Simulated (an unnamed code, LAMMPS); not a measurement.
# Liquid mixture of pyrrole and H2O at 300 K (175 atoms): cost and accuracy of settings

Aim: see how far forces, energy, pressure and gap of liquid mixture of pyrrole and H2O at 300 K (175 atoms) move when the settings change, and what each change costs. A setting counts as converged where the r.m.s. difference of forces stays under 1 % of the r.m.s. force.

Program: the unnamed code. Level of theory: Kohn-Sham DFT, PBE+D3(BJ), PAW (set soft_2), plane waves. Results are calculated unless marked as measured.

## (1) Starting point

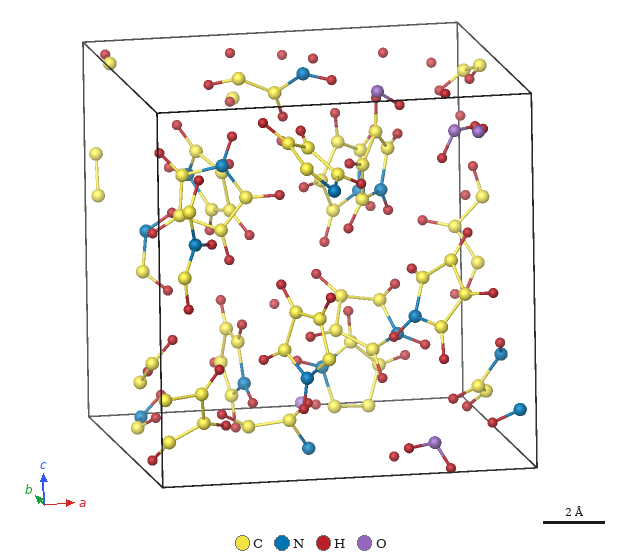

Start, viewed slightly off an axis; carbon yellow, nitrogen blue, hydrogen red, oxygen purple. Bonds to atoms that aren't drawn are left out. Some periodic images of atoms are drawn too.

The cell holds 175 atoms: 64 C, 16 N, 90 H and 5 O. Its edges and angles: a = 12.573 Å, b = 12.573 Å, c = 12.573 Å, α = 90.0°, β = 90.0°, γ = 90.0°. 16 pyrrole, 5 H2O placed at random, at 0.972 g/cm³; overlaps pushed apart, then 10 ps at 450 K with MMFF94 bonds, angles, torsions, charges and radii (Halgren, J. Comput. Chem. 17, 490 (1996)) in harmonic and 12-6 forms; SPC/E water (Berendsen, Grigera and Straatsma, J. Phys. Chem. 91, 6269 (1987)). Snapshot after 20 ps at 300 K and fixed volume.

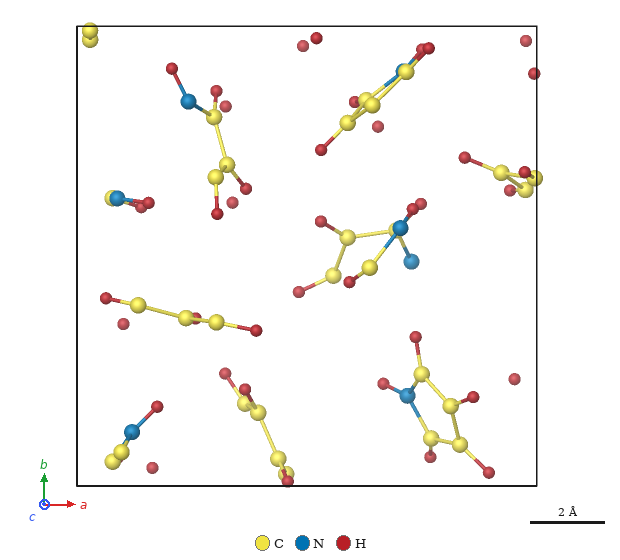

A slice 6 Å thick through the middle of the cell. Bonds to atoms that aren't drawn are left out.

Limits known from the start: The network of contacts between molecules at the start is that of the classical potential that made the cell, and needn't be the one that DFT or experiment would give. The density was typed from a rule of thumb and may lie off the real one at this temperature. Only the Γ point is sampled in the main run, in a cell whose shortest periodic width is 13 Å.

## (2) Making the structure

A classical potential makes the cell.

This step: classical MD, MMFF94 bonds, angles, torsions, charges and radii (Halgren, J. Comput. Chem. 17, 490 (1996)) in harmonic and 12-6 forms; SPC/E water (Berendsen, Grigera and Straatsma, J. Phys. Chem. 91, 6269 (1987)) (LAMMPS 22 Jul 2025 - Update 4).

File in.lmp:

```
# liquid mixture of pyrrole and H2O
units real
atom_style full
boundary p p p
bond_style harmonic
angle_style harmonic
dihedral_style opls
improper_style harmonic
special_bonds lj 0 0 0.5 coul 0 0 0.75
read_data data.lmp
neigh_modify delay 0 every 1 check yes one 4000
comm_modify cutoff 12.0
timestep 0.5
thermo_style custom step time temp pe press density
thermo_modify norm yes
# push overlapping molecules apart
pair_style soft 2.6
pair_coeff * * 0.0
variable a equal ramp(1,60)
fix ad all adapt 1 pair soft a * * v_a
velocity all create 450 156085 mom yes dist gaussian
fix lim all nve/limit 0.03
fix lan all langevin 450 450 50 156086 zero yes
thermo 1000
run 3000 post no
unfix ad
pair_style lj/cut/coul/long 9.0
pair_modify mix arithmetic tail yes
pair_coeff 1 1 0.0678 3.5860   # C
pair_coeff 2 2 0.0721 3.4070   # N
pair_coeff 3 3 0.0216 2.5400   # H
pair_coeff 4 4 0.0100 1.2000   # H
pair_coeff 5 5 0.1553 3.1660   # O
pair_coeff 6 6 0.0000 1.0000   # H
# [... 19 lines left out ...]
compute msd all msd com yes
thermo 5000
fix md all nvt temp 300 300 100
run 20000 post no
print "== T300: mean square displacement over the hold $(c_msd[4]:%.2f) A^2"
unfix md
uncompute msd
write_dump all custom T300.dump id type xs ys zs modify sort id
```

On the command line:

```console
$ lmp -in in.lmp -log none -nocite
```

Numbers of over 12 decimals in the logs are rounded to 6 here.

Log:

```text
LAMMPS (22 Jul 2025 - Update 4)
Reading data file ...
  orthogonal box = (0 0 0) to (12.57343 12.57343 12.57343)
  175 atoms
  orthogonal box = (0 0 0) to (12.57343 12.57343 12.57343)
  170 bonds
  245 angles
  320 dihedrals
  64 impropers
   Step          Time           Temp          PotEng         Press         Density
         0   0              450            0.2260115      3784.8286      0.97199877
      1000   500            427.41441      1.2332431      9719.0941      0.97199877
      2000   1000           413.02624      1.0648283      9834.4664      0.97199877
      3000   1500           444.46556      1.0734628      7868.2066      0.97199877
PPPM initialization ...
  G vector (1/distance) = 0.27515867
  grid = 6 6 6
  estimated relative force accuracy = 4.0392529e-05
   Step          Time           Temp          PotEng         Press         Density
      3000   1500           444.46556      1.172331       14699.265      0.97199877
      3100   1550           444.46556     -0.68555922     4070.1613      0.97199877
      3200   1600           444.46556     -0.80971191     4420.8634      0.97199877
      3300   1650           444.46556     -0.88616189     4051.4955      0.97199877
[... 2 lines left out ...]
  Energy initial, next-to-last, final =
      1.17233097844945 -0.885786433942556  -0.88616189120272
  Force two-norm initial, final = 621.91841 13.613816
  Iterations, force evaluations = 300 601
   Step          Time           Temp          PotEng         Press         Density
         0   0              450           -0.88616189     4117.5085      0.97199877
      1000   500            399.07251      0.26467828     740.33548      0.97199877
      2000   1000           465.26627      0.25218492     9736.2553      0.97199877
   Step          Time           Temp          PotEng         Press         Density
      2000   1000           479.03154      0.23192685     12407.66       0.97199877
[... 5 lines left out ...]
   Step          Time           Temp          PotEng         Press         Density
[... 4 lines left out ...]
   Step          Time           Temp          PotEng         Press         Density
[... 2 lines left out ...]
     25000   24000          275.30629     -0.083454582   -3891.6536      0.97199877
     30000   29000          284.34571     -0.19920108    -2486.6298      0.97199877
     35000   34000          321.60897     -0.14044701     5621.3458      0.97199877
     37000   36000          294.6985      -0.075399271    8229.8083      0.97199877
== T300: mean square displacement over the hold 15.13 A^2
```

The input also reads data.lmp (atoms, bonds and types; not printed here).

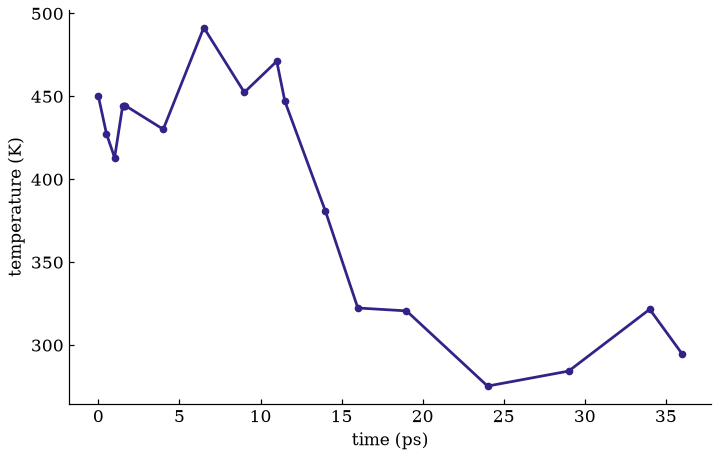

Temperature, plotted against time.

## (3) Plane-wave single point

The first run fixes the reference, at a cutoff of 420 eV.

File input.yaml:

```yaml
crystal:
  lattice:
    - [12.57343, 0.0, 0.0]
    - [0.0, 12.57343, 0.0]
    - [0.0, 0.0, 12.57343]
  atoms:
    - { symbol: C, position: [0.70433, 0.77852, 0.03413] }
    - { symbol: C, position: [0.73924, 0.80567, 0.13659] }
    - { symbol: C, position: [0.65995, 0.78148, 0.20643] }
    - { symbol: "N", position: [0.57546, 0.74461, 0.15044] }
    - { symbol: C, position: [0.60441, 0.73198, 0.04589] }
    - { symbol: H, position: [0.75915, 0.78734, 0.97206] }
    - { symbol: H, position: [0.8155, 0.83715, 0.15241] }
    - { symbol: H, position: [0.65472, 0.78152, 0.28888] }
    - { symbol: H, position: [0.50506, 0.72633, 0.17442] }
    - { symbol: H, position: [0.55511, 0.70131, 0.98348] }
    - { symbol: C, position: [0.64252, 0.82816, 0.73228] }
    - { symbol: C, position: [0.58884, 0.78968, 0.63945] }
    - { symbol: C, position: [0.62945, 0.83914, 0.54842] }
    - { symbol: "N", position: [0.7106, 0.90212, 0.58435] }
    - { symbol: C, position: [0.71621, 0.90061, 0.6927] }
    - { symbol: H, position: [0.63157, 0.80239, 0.81507] }
    - { symbol: H, position: [0.53111, 0.73092, 0.63565] }
    - { symbol: H, position: [0.60447, 0.83526, 0.46583] }
    - { symbol: H, position: [0.75098, 0.94964, 0.53225] }
    - { symbol: H, position: [0.76521, 0.952, 0.7355] }
    - { symbol: C, position: [0.92308, 0.6812, 0.51967] }
    - { symbol: C, position: [0.97564, 0.64393, 0.42752] }
    - { symbol: C, position: [0.07758, 0.62617, 0.45393] }
    - { symbol: "N", position: [0.08775, 0.62545, 0.56191] }
    - { symbol: C, position: [0.99579, 0.66944, 0.5977] }
    - { symbol: H, position: [0.84341, 0.71421, 0.53414] }
    - { symbol: H, position: [0.94201, 0.64281, 0.3509] }
    - { symbol: H, position: [0.13986, 0.60655, 0.40388] }
    - { symbol: H, position: [0.15588, 0.61591, 0.60906] }
    - { symbol: H, position: [0.97399, 0.68264, 0.67785] }
    - { symbol: C, position: [0.62975, 0.42756, 0.74812] }
    - { symbol: C, position: [0.67901, 0.49578, 0.82038] }
    [... 137 atom lines left out ...]
    - { symbol: O, position: [0.56436, 0.9806, 0.01084] }
    - { symbol: H, position: [0.5882, 0.90522, 0.01953] }
    - { symbol: H, position: [0.52868, 0.98915, 0.94028] }
    - { symbol: O, position: [0.64376, 0.27893, 0.97106] }
    - { symbol: H, position: [0.66024, 0.2107, 0.00844] }
    - { symbol: H, position: [0.70646, 0.30105, 0.92739] }
kpoints:
  mp_grid: { grid: [1, 1, 1] }
hamiltonian:
  xc: pbe
  dispersion: d3bj
scf:
  occupations: { method: fermi_dirac, width: 0.025 }
output:
  forces: true
  stress: true
  populations: intrinsic
  dos:
    method: { smearing: { sigma: 0.15 } }
    de: 0.1
    projected: { site_lists: { C: [C], H: [H], "N": ["N"], O: [O] } }
  eigenvalues: true
  write_density: true
  write_potential: true
  volumetric_format: npy
  elf: true
```

On the command line:

```console
$ dft run input.yaml --threads 8 --pin off --max-ram 15872MiB --backend cpu --events-out ev --progress --plain --runs-dir out
```

Log:

```text
Engine: dft, x86_64-unknown-linux-gnu
Pseudopotentials: kind: paw
Pseudopotential: C, paw, valence charge 4, recommended cutoff 420 eV (normal), C.paw
Pseudopotential: N, paw, valence charge 5, recommended cutoff 420 eV (normal), N.paw
Pseudopotential: H, paw, valence charge 1, recommended cutoff 420 eV (normal), H.paw
Pseudopotential: O, paw, valence charge 6, recommended cutoff 420 eV (normal), O.paw
[... 5 lines on functional and potentials left out ...]
Crystal: 175 atoms, lattice volume = 1987.748 Å³
Basis set: ecut = 420 eV, 38911 PW (Γ), exchange–correlation on 180×180×180 points (8 copies of the dense FFT grid, shifted against one another)
Bands: 403, of which v1, the nominal top of the filled ones, is band 228 counted from 1 (227 counted from 0)
Symmetry: 1 space group operations
Space group: P1 (ITA 1), of the structure as read, at distance tolerance 1.3e-4 Å
k-points: 1
[... 9 lines on functional and potentials left out ...]
Initial density: superposition of atomic densities (neutral atoms: chi_scale 0, normalization atom), corrected by the library's trained network
Initial wavefunctions: pseudopotential atomic-orbital guess
Functional: x = pbe(κ = 0.804, μ = 0.219515), c = pbe(β = 0.066725)
SCF iter   1: F=—  HF=-26478.593952 eV  |F-HF|=—  |Δ(HF+E_count)|=         —  Δρ=7.68e-3  dr2=1.65e0  ethr=1.77e-3  ⟨swp⟩=6.0  Hψ=1861  notcnv=0  defer=63
preconditioner: auto → Resta (q_TF=auto, 2.135 Å⁻¹)  ε∞=2.3  [insulator: Δε(μ)=3.943 eV  Ē_g=15.527 eV  σ=0.025 eV  W_gap=1.00  n_scr=340 (ndim 8)  ℏωp=17.8 eV  f_vac=0.228  D(μ)=0.00/eV (n_scr^D=0)  ε∞_Penn≈2.3]
SCF iter   2: F=—  HF=-26478.226855 eV  |F-HF|=—  |Δ(HF+E_count)|=   3.67e-1  Δρ=3.75e-3  dr2=2.67e-1  ethr=3.62e-4  ⟨swp⟩=2.0  Hψ=576  notcnv=0  defer=168
SCF iter   3: F=—  HF=-26478.220562 eV  |F-HF|=—  |Δ(HF+E_count)|=   6.29e-3  Δρ=1.70e-3  dr2=7.01e-2  ethr=5.86e-5  ⟨swp⟩=3.0  Hψ=452  notcnv=0  defer=168
SCF iter   4: F=—  HF=-26478.222733 eV  |F-HF|=—  |Δ(HF+E_count)|=   2.17e-3  Δρ=4.88e-4  dr2=7.78e-3  ethr=1.54e-5  ⟨swp⟩=3.0  Hψ=467  notcnv=0  defer=168
SCF iter   5: F=—  HF=-26478.225040 eV  |F-HF|=—  |Δ(HF+E_count)|=   2.31e-3  Δρ=1.80e-4  dr2=7.38e-4  ethr=1.71e-6  ⟨swp⟩=2.0  Hψ=582  notcnv=0  defer=170
SCF iter   6: F=—  HF=-26478.225309 eV  |F-HF|=—  |Δ(HF+E_count)|=   2.69e-4  Δρ=1.07e-4  dr2=2.37e-4  ethr=1.62e-7  ⟨swp⟩=2.0  Hψ=460  notcnv=0  defer=170
SCF iter   7: F=—  HF=-26478.225278 eV  |F-HF|=—  |Δ(HF+E_count)|=   3.19e-5  Δρ=2.06e-5  dr2=9.55e-6  ethr=5.21e-8  ⟨swp⟩=2.0  Hψ=460  notcnv=0  defer=170
SCF iter   8: F=—  HF=-26478.225309 eV  |F-HF|=—  |Δ(HF+E_count)|=   3.12e-5  Δρ=9.71e-6  dr2=2.48e-6  ethr=2.09e-9  ⟨swp⟩=2.0  Hψ=457  notcnv=0  defer=170
SCF iter   9: F=—  HF=-26478.225309 eV  |F-HF|=—  |Δ(HF+E_count)|=   9.23e-8  Δρ=2.92e-6  dr2=1.76e-7  ethr=5.43e-10  ⟨swp⟩=2.0  Hψ=457  notcnv=0  defer=170
SCF iter  10: F=-26478.225309 eV  HF=-26478.225309 eV  |F-HF|=9.39e-9  |Δ(HF+E_count)|=   1.31e-7  Δρ=1.16e-6  dr2=3.21e-8  ethr=2.19e-11  ⟨swp⟩=19.0  Hψ=3647  notcnv=0
SCF 1 converged in 10 iterations: F = -26478.225309 eV  dr2 = 3.21e-8
  greatest PAW one-centre occupation: 0.864 electrons in one spin orbital (limit 2), on the O atom at site 163 (counted from 0), in its partial waves of l = 0
WARN: The input density's exchange-correlation potential varies sharply where the density is thin. Do not read a vacuum level from v_tot or v_xc, or from such a field of the output density. On a cell that repeats whose density bears no net charge and no dipole along the vacuum's axis use v_es (v_loc + v_h of the components); [...]
SCF converged after 10 iterations
Free energy (F): -26478.225309 eV
Harris-Foulkes:  -26478.225309 eV  (|F-HF|=9.39e-9)
Internal energy: -26478.225309 eV  (E = F + TS)
E sigma→0 (E₀):  -26478.225309 eV
Fermi energy:    1.623401 eV
--- Per-component energies (eV) ---
  E_band       = -3627.362671
  E_kinetic    = 10087.448365
  E_local      = -32640.829421  (includes V_loc(G=0)·N_el)
  E_nonlocal   = 2891.845881
  E_hartree    = 11775.005631
  E_xc         = -5191.570395
  E_vxc        = -6508.949067  (∫ρ·V_xc dr)
  E_paw        = -9256.415766  (= ΣΔE_a)
  E_vpaw       = -1006.783625  (= ΣTr[D̂ρ^β])
  E_aug_tail   = -0.106314  (compensation charges beyond the density's cutoff)
  E_ewald      = -4134.283622
  E_disp       = -9.319669  (pairwise vdW)
  E_smearing   = -0.000000  (= −TS)
  E_closure    = 0.000000  (closes the sum)
  Σ components = -26478.225309   (vs F -26478.225309, Δ=0.00e0)
--- Forces (eV/Å), atoms counted from 1 ---
  atom   1  C     -0.41112587    -0.68021763     1.07909381
  atom   2  C      0.03313671    -0.01615764     0.08423743
  atom   3  C     -0.47664287     0.29570753    -0.39584420
  atom   4  N      2.22208924    -0.51352619    -1.86853297
  atom   5  C      0.48863654     1.12909626    -0.68493718
  atom   6  H      0.38495803    -0.15189256    -1.59646322
  atom   7  H      0.91594091     0.39802380     0.42814246
  atom   8  H      0.03161441     0.31363983     1.78825513
  atom   9  H     -2.23707928    -0.75913348     1.31478104
  atom  10  H     -0.60431013    -0.21912976    -0.02666675
  atom  11  C     -0.06897812    -0.08046456    -0.99388020
  atom  12  C      0.67186416     0.79038485    -0.28741586
  atom  13  C     -0.07664565    -0.63500448     1.34908697
  atom  14  N     -0.20169180     0.60380511    -0.77390107
[...]
atom 174  H      0.32112194     0.79735738    -0.72151132
  atom 175  H     -0.48059748    -0.81612979     0.87247703
  max |Σ_I F_I| component: 5.90e-5 eV/Å
--- Stress (GPa, compression-positive) ---
        3.350744       0.425180       0.858715
        0.425180       1.343272       0.370185
        0.858715       0.370185       2.884332
  P = ⅓ Tr σ = 2.5261 GPa (25.261 kbar)
--- Band table (eV) ---
  k-point 0: bands = ["-20.8763", "-20.6822", "-20.0855", "-20.0195", [... 387 levels ...], "10.4212", "10.4529", "10.4654", "10.5049", "10.5457", "10.5760", "10.6116", "10.6209", "10.6320", "10.6523", "10.7011", "10.7060"]
--- intrinsic populations: 175 sites ---
  site symbol       q [e]
     0      C      4.2743
     1      C      4.2516
     2      C      4.1518
[...]
174      H      0.6239
  spilling = -0.000000 (of n_electrons = 456.000000)
```

Elapsed: 13 s, on 8 threads of Intel Xeon Platinum 8488C (Sapphire Rapids), shared host; peak memory 2.7 GiB.

The column dr2 measures how far the density is from self-consistency, as an energy; F and HF (Harris–Foulkes) agree once it is small.

The program notes that the exchange-correlation potential is rough where the density is thin.

Numbers from this run:

| Quantity | Value |
| --- | --- |
| free energy | -26478.2253 eV |
| free energy per atom | -151.3041 eV/atom |
| SCF cycles | 10 |
| pressure | 2.526 GPa |
| r.m.s. force component | 0.9657 eV/Å |
| longest force | 4.094 eV/Å |
| Fermi energy | 1.623 eV |
| gap (highest filled to lowest empty level) | 3.516 eV |

The r.m.s. force component of 0.97 eV/Å and the pressure of 2.5 GPa set the scale for the differences below.

## (4) Support functions high

With localised support functions most steps grow linearly with size, though the diagonalisation grows faster unless the density matrix is cut; this run measures error and cost at this size. Besides, the program derives a nominal cutoff of 631 eV for this run, against the reference's 420.

This step: Kohn-Sham DFT, PBE+D3(BJ), PAW (set soft_2), localised support functions (high) (unnamed code).

input.yaml, the sections that differ from step 3:

```yaml
scf:
  occupations: { method: fermi_dirac, width: 0.025 }
  eigensolver: { kind: { support_functions: { accuracy: high } } }
  max_iter: 150
output:
  forces: true
  stress: true
  populations: true
  dos:
    method: { smearing: { sigma: 0.08 } }
    de: 0.1
    projected: { site_lists: { C: [C], H: [H], "N": ["N"], O: [O] } }
  eigenvalues: true
# crystal, kpoints, hamiltonian: as in step 3
```

Log:

```text
Warning: scf.eigensolver.kind.support_functions: disabling space-group detection — the functions' gradient is summed over unrotated k-points, so no spatial operation reduces the k-mesh or symmetrises the density; time reversal is kept, so that k and −k are solved as one point where they differ and the mesh holds both, and exact exchange and, on two spinor components, a DFT+U term hold to it where the run has them: [...]
Warning: basis.ecutwfc = 631 eV, auto-derived: no grid that the accuracy of the support functions lays serves the files at the lower one that their records recommend; a deck with other species or settings can derive another value
settings of this run that can trade accuracy for cost: scf.eigensolver.kind.support_functions [...]
[...]
Crystal: 175 atoms, lattice volume = 1987.748 Å³
Basis set: ecut = 631 eV, 71591 PW (Γ), exchange–correlation on 250×250×250 points (8 copies of the dense FFT grid, shifted against one another)
Bands: 274, of which v1, the nominal top of the filled ones, is band 228 counted from 1 (227 counted from 0)
Symmetry: 1 space group operations
k-points: 1
[...]
SCF iter   1: F=—  HF=-26512.210949 eV  |F-HF|=—  |Δ(HF+E_count)|=         —  Δρ=1.11e-1  dr2=3.09e2  ethr=1.00e-1
[...]
SCF iter  17: F=—  HF=-26478.903507 eV  |F-HF|=—  |Δ(HF+E_count)|=   4.24e-4  Δρ=9.53e-7  dr2=2.79e-8  ethr=9.76e-12  κ⁻¹=7.8e-6(r=7)
SCF iter  18: F=-26478.903762 eV  HF=-26478.903762 eV  |F-HF|=1.50e-9  |Δ(HF+E_count)|=   2.55e-4  Δρ=5.15e-7  dr2=1.00e-8  ethr=6.12e-12
SCF 1 converged in 18 iterations: F = -26478.906329 eV  dr2 = 1.00e-8
[...]
output.dos: on the support functions the solved levels are converged up to 3.301 eV from the Fermi level, so that the curves end at 2.802 eV, below the run's highest bands: a larger scf.n_extra_bands or scf.max_iter (beside forces or a stress its default or more) can extend them
SCF converged after 18 iterations
Stability not checked: this state was not tested for a lower state beside it, because the mixer in use, unlike msr1, does not test its closes by its own steps (another_mixer; see scf.mixing.algorithm and scf.lower_state_search)
Free energy (F): -26478.906329 eV
[...]
Internal energy: -26478.906329 eV  (E = F + TS)
E sigma→0 (E₀):  -26478.906329 eV
Fermi energy:    1.622721 eV
[...]
Σ components = -26478.906329   (vs F -26478.906329, Δ=0.00e0)
--- Forces (eV/Å), atoms counted from 1 ---
  atom   1  C     -0.40621605    -0.67914070     1.07200909
  atom   2  C      0.04028475    -0.01306171     0.08755291
  atom   3  C     -0.47687222     0.29576839    -0.38725834
  atom   4  N      2.20894914    -0.51742398    -1.86251759
[...]
atom 175  H     -0.49728640    -0.82259635     0.88419744
  max |Σ_I F_I| component: 4.05e-4 eV/Å
--- Stress (GPa, compression-positive) ---
        3.321702       0.422615       0.857594
        0.422615       1.316548       0.372461
        0.857594       0.372462       2.853013
  P = ⅓ Tr σ = 2.4971 GPa (24.971 kbar)
--- Band table (eV) ---
[...]
--- Löwdin populations: 175 sites ---
  site symbol       q [e]
     0      C      4.2196
     1      C      4.1918
     2      C      4.0947
[...]
174      H      0.6158
  spilling = 0.013006 (of n_electrons = 456.000000)
[...]
```

The job ended after 4.6 min (8 threads; peak memory 13 GiB).

The program notes that the band table was not solved further than the SCF left it, no search for missed states was made and it switched symmetry off.

Keys that differ from the reference: support_functions.accuracy = "high" and scf.max_iter = 150.

Forces differ from the reference by 6.2 meV/Å r.m.s., 0.64 % of their size, within a tolerance of 1 %; the energy by -3.9 meV/atom and the pressure by -0.029 GPa. It took 4.6 min and 18 cycles; the reference's time can't be set against it, since the two runs asked for unlike analyses.

(Continued in part 2 of 3.)

[Logs are printed without paths, hosts, clocks, repeated set-up lines and the standing remarks that a program may print on its own settings, such as how far it seeks lower states.]

[Hosts, paths, dates, database ids (printed as entryN), source tags and the programs' standing remarks are cut or masked in the printed files.]

[The MMFF94 radii named for the starting cell were scaled by 0.96; in molecules described by MMFF94, hydrogen bound to N, O or S took a small fixed 12-6 site in their place.]
